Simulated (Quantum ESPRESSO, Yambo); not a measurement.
A series of runs on MoS2 (P6_3/mmc).

The database entry behind the starting cell differs from later determinations by our own check (about 0.3 % long), so it need not match the best structure at ambient conditions.

```
Mo S
1.0
     3.16900    0.00000    0.00000
    -1.58450    2.74443    0.00000
     0.00000    0.00000   12.32400
Mo S
2 4
Direct
  0.33333 0.66667 0.25000
  0.66667 0.33333 0.75000
  0.33333 0.66667 0.62300
  0.66667 0.33333 0.12300
  0.33333 0.66667 0.87700
  0.66667 0.33333 0.37700
```

The cell and positions come from the Crystallography Open Database and are kept as given unless a step says otherwise.

G0W0 on PBE (6×6×2 mesh, Godby-Needs plasmon pole) with the screening cutoff raised and the other setting held. Program: Yambo 5.3.0.

| run | 1000 × cutoff^(−3/2) (eV^(−3/2)) | G0W0 gap (eV) |
| --- | --- | --- |
| 106 bands, screening to 204.1 eV | 0.343 | 1.269 |
| 106 bands, screening to 163.3 eV | 0.4792 | 1.263 |
| 106 bands, screening to 68 eV | 1.783 | 1.177 |
| 106 bands, screening to 40.8 eV | 3.837 | 1.160 |

Q: Fit the values against 1000 × cutoff^(−3/2) by a straight line and predict the withheld run, 106 bands, screening to 129.3 eV (1000 × cutoff^(−3/2) = 0.6801). How good is the prediction?

Least squares: the means are x = 1.611 and y = 1.217 eV; Σ(x − x̄)(y − ȳ) = -0.2526 and Σ(x − x̄)² = 7.874, so the slope is -0.03207.

G0W0: 1.269 −0.0321 x eV, with an r.m.s. residual of 0.020 eV. It predicts 1.247 eV; the run gave 1.249 eV, a miss of +0.002 eV, 2 % of the range of the series. The miss is well under the scatter of the fit, which is partly luck.

With all rows in place the slope between neighbours lies between -0.07059 and -0.008626, so the series is no line and its intercept is not to be trusted; the two rows nearest to it give 1.286 eV.

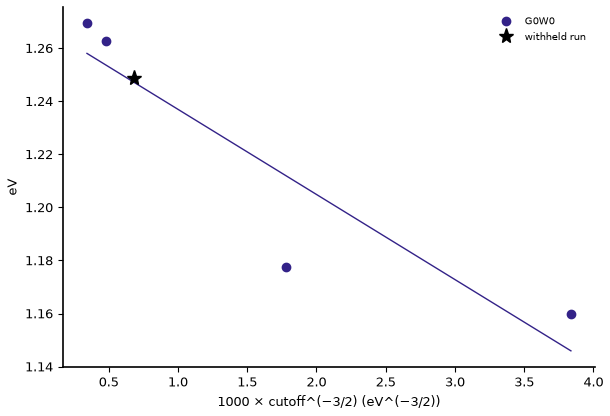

The fit and the withheld run.

Bands and cutoff are coupled, so one setting never gives the basis limit.

Limits: not at the basis limit; no spin-orbit coupling; coarse k mesh.

Measured cost of this study's runs, whether or not they are used above (PBE, MoS2, 6 atoms, k-mesh 6×6×2, cutoff 72 Ry), on shared hosts:

| program | run | bands | hardware | wall time |
| --- | --- | --- | --- | --- |
| Quantum ESPRESSO's pw.x | SCF | – | 8 MPI ranks of Arm Neoverse V1 | 15 s |
| Quantum ESPRESSO's pw.x | states at fixed density | 345 | 8 MPI ranks of Arm Neoverse V1 | 1.7 min |

Each time is that of one step. Some steps read the files of earlier runs, which need not all be listed here.

[Paths, hosts, dates, memory and timing lines, banners, echoed tables and standing remarks are left out of the program output.]

[Logs are printed without paths, hosts, clocks, repeated set-up lines and the standing remarks that a program may print on its own settings, such as how far it seeks lower states.]

[Runs of the session that timed out or met a known fault of the program may be left out.]

[Hosts, paths, dates, database ids (printed as entryN), source tags and the programs' standing remarks are cut or masked in the printed files.]

[This study's Quantum ESPRESSO runs used version 7.5.]
